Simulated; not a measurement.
# Screening in ZrSe2 (P-3m1), part 2 of 2

Aim: the electronic dielectric constant of ZrSe2 (P-3m1) by perturbation theory, a sum over states and the RPA step of G0W0.

Linear response on PBE, plane waves, PAW. Known limits of the many-body steps: not at the basis limit; no spin-orbit coupling; coarse k mesh.

So far. Step 2 (Response to a homogeneous field): One over ε∞ averages 0.08, well under the quarter of exact exchange in PBE0, which by this rule of thumb may open the gap too far. Step 3 (Independent-particle spectrum): The sum gives ε∞ = 17.39 and 11.61 without local fields.

### Step 3. Independent-particle spectrum (continued)

Level of this step: independent-particle optics on PBE, plane waves, PAW; PAW set soft_1.

The loss function has structure finer than the step of the table below, so its rows give means over 2.5 eV, whole bins alone (the curve runs from 0 to 25 eV). Peaks (eV: height): xx=yy 18.20: 3.68; zz 19.00: 3.79.

Independent particles, no local fields, Gaussian width 0.2 eV. Loss function against photon energy; means over each step:

| photon energy (eV) | xx=yy | zz |
| --- | --- | --- |
| 2.5 | 0.0835 | 0.0609 |
| 5.0 | 0.0931 | 0.0830 |
| 7.5 | 0.239 | 0.151 |
| 10.0 | 0.322 | 0.320 |
| 12.5 | 0.400 | 0.373 |
| 15.0 | 0.627 | 0.697 |
| 17.5 | 2.43 | 2.16 |
| 20.0 | 2.19 | 2.49 |
| 22.5 | 0.673 | 0.591 |

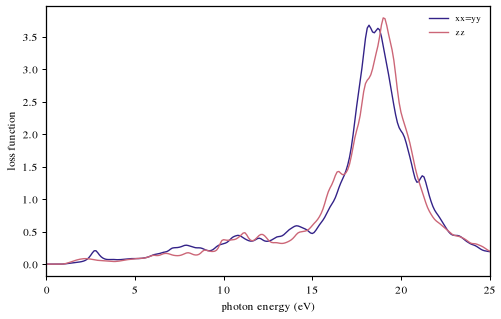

Loss function against photon energy.

Independent particles, no local fields, Gaussian width 0.2 eV. The ε₁ by photon energy:

| photon energy (eV) | xx=yy | zz |
| --- | --- | --- |
| 0 | 17.4 | 11.6 |
| 2 | -2.17 | 6.15 |
| 4 | 7.32 | 10.6 |
| 6 | -2.25 | 0.366 |
| 8 | 0.0303 | -0.825 |
| 10 | -1.11 | -0.998 |
| 12 | -0.634 | -0.624 |
| 14 | -0.724 | -1.18 |
| 16 | -0.569 | -0.411 |
| 18 | -0.0590 | -0.0818 |
| 20 | 0.244 | 0.214 |
| 22 | 0.419 | 0.447 |
| 24 | 0.610 | 0.624 |

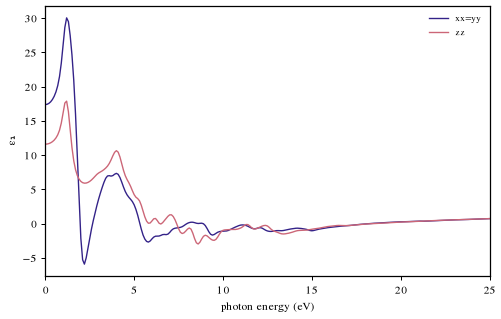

ε₁, plotted against photon energy.

### Step 4. RPA screening from the G0W0 run

Now the one-shot GW correction: screening in the RPA, then the self-energy of the levels asked for. This step takes PAW set soft_1 files.

This step: G0W0 on PBE, plane waves, PAW; PAW set soft_1.

Contents of input.yaml:

```yaml
crystal:
  lattice:
    - [3.766, 0.0, 0.0]
    - [-1.883, 3.261452, 0.0]
    - [0.0, 0.0, 6.15]
  atoms:
    - { symbol: Zr, position: [0.0, 0.0, 0.0] }
    - { symbol: Se, position: [0.6666666667, 0.3333333333, 0.7419461872] }
    - { symbol: Se, position: [0.3333333333, 0.6666666667, 0.2580538128] }
kpoints:
  mp_grid: { grid: [6, 6, 4] }
hamiltonian:
  xc: pbe
  pseudopotentials: { kind: paw, paw: { folder: soft_1 } }
scf:
  occupations: { method: fixed }
gw:
  n_empty_bands: 485
  ecut_chi: 200.0
  qp_bands: [v2, c2]
  qp_kpoints: band_edges
  screening: { model: contour_deformation }
```

On the command line:

```sh
$ dft run input.yaml --threads 3 --pin off --max-ram 92160MiB --backend cuda --events-out ev --progress --plain --runs-dir out --devices 1 --max-vram 13GiB
```

Numbers of over 12 decimals in the logs are rounded to 6 here.

Output:

```text
GPUs: using 1 of 1 available (devices: 1).
[...]
GPU FFT provider: cuFFT
GPU libraries: cuBLAS 13.8.2, cuFFT 12.4.0, cuSOLVER 12.3.4
Crystal: 3 atoms, lattice volume = 75.538 Å³
Basis set: ecut = 420 eV, 1473 PW (Γ)
Bands: 27, of which v1, the nominal top of the filled ones, is band 22 counted from 1 (21 counted from 0)
Symmetry: 12 space group operations
[...]
k-points: 24 of 144
[...]
1    24      9.8502   -10.5432    -5.1386   -15.9272  0.7153    10.0976    10.0955  root
[...]
23    21      6.7447   -17.8330     2.0069   -15.3171  0.6961     6.2257     6.2357  root
    23    22      6.7447   -17.8330     2.0069   -15.3171  0.6961     6.2257     6.2357  root
    23    23     10.6513   -10.1284    -5.8380   -16.2092  0.6966    10.8968    10.8942  root
    23    24     10.9213   -10.1288    -5.6092   -15.9232  0.6920    11.1078    11.1065  root
[key lines of the parts left out:]
SCF converged after 10 iterations
Free energy (F): -15126.060735 eV
Fermi energy:    8.837168 eV
```

Run time: 65 s. Hardware: 1 × NVIDIA H100 80GB HBM3 (shared by 6 runs) with 3 threads of AMD EPYC 7R13 (Zen 3), shared host; peak memory 2.4 GiB; 2 min of CPU time.

This step gave:

| Quantity | Value |
| --- | --- |
| bands summed | 507 |
| RPA ε∞ on this mesh (eigenvalues) | 8.175, 23.29, 23.29 |
| plane waves in the screening matrix | 525 |
| G0W0 gap on the mesh | 0.9461 eV |
| k of the valence top | 0, 0, 0 |
| k of the conduction bottom | 0, -0.5, -0.5 |
| starting gap on the mesh | 0.1989 eV |
| least direct G0W0 gap on the computed points | 1.891 eV |

The gap on the mesh goes from 0.20 eV to 0.95 eV, a correction of +0.75 eV. Between the two edge states, bare exchange in place of the xc potential would open the gap by 6.30 eV, and correlation takes back 5.55 eV.

Mean over the mesh in bins of 0.25 1/Å. The static inverse dielectric function, diagonal by length of q+G:

| length of q+G (Å⁻¹) | static inverse dielectric function, diagonal |
| --- | --- |
| 0.30 | 0.118 |
| 0.99 | 0.294 |
| 1.75 | 0.533 |
| 2.51 | 0.715 |
| 3.25 | 0.819 |
| 4.25 | 0.910 |
| 5.00 | 0.947 |
| 5.75 | 0.968 |
| 6.50 | 0.981 |
| 7.19 | 0.989 |

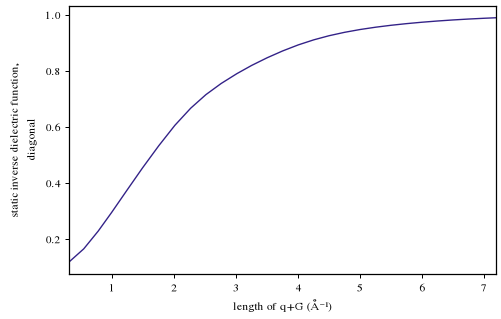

Static inverse dielectric function, diagonal, plotted against length of q+G.

### Step 5. The values together

Times are wall times on 1 × NVIDIA H100 80GB HBM3 (shared by 6 runs) with 3 threads of AMD EPYC 7R13 (Zen 3), shared host, good to a factor of about two.

| method | mesh | ε∞, low | middle | high | mean | time |
| --- | --- | --- | --- | --- | --- | --- |
| perturbation theory (local fields and xc kernel) | 6×6×4 (response on 1568 points) | 8.22 | 16.50 | 16.50 | 13.74 | 2.1 min |
| sum over states (no local fields) | 12×12×4 | 11.61 | 17.39 | 17.39 | 15.46 | 1.9 min |
| RPA with local fields, on the GW mesh | 6×6×4 | 8.18 | 23.29 | 23.29 | 18.25 | 65 s |

### Step 6. Outcome

* perturbation theory (local fields and xc kernel): 8.22, 16.50, 16.50
* sum over states (no local fields): 11.61, 17.39, 17.39
* RPA with local fields, on the GW mesh: 8.18, 23.29, 23.29

In words: Mean Born effective charge: Zr1 5.72, Se2 -2.86 e. Distinct peaks of the ε₂ (xx=yy) stand at 1.8 and 5.2 eV; the one at 1.8 eV is strongest. The loss function (xx=yy) has its highest peak at 18.2 eV. The sum without local fields gives 15.46 in the mean against 13.74 by perturbation theory; local fields lower ε∞ and the xc kernel gives part of it back, though the sum also carries the error of its own mesh. The RPA values on the 6×6×4 mesh average 1.33 times those of perturbation theory (means 18.25 and 13.74, which can hide unlike anisotropies). Without the xc kernel RPA should lie a little lower; it lies higher here. Perturbation theory sums its response on a denser mesh of its own, so the coarser sum of the GW run is the likely cause. PBE usually puts the gap too low, which tends to raise ε∞. Ions are clamped, so the lattice part of the static constant is not in these numbers.

[Paths, hosts, dates, memory and timing lines, banners, echoed tables and standing remarks are left out of the program output.]

[Logs are printed without paths, hosts, clocks, repeated set-up lines and the standing remarks that a program may print on its own settings, such as how far it seeks lower states.]

[Runs of the session that timed out or met a known fault of the program may be left out.]

[Cells called generated may have been cut or substituted from an entry of the Crystallography Open Database or the Materials Project.]

[Hosts, paths, dates, database ids (printed as entryN), source tags and the programs' standing remarks are cut or masked in the printed files.]
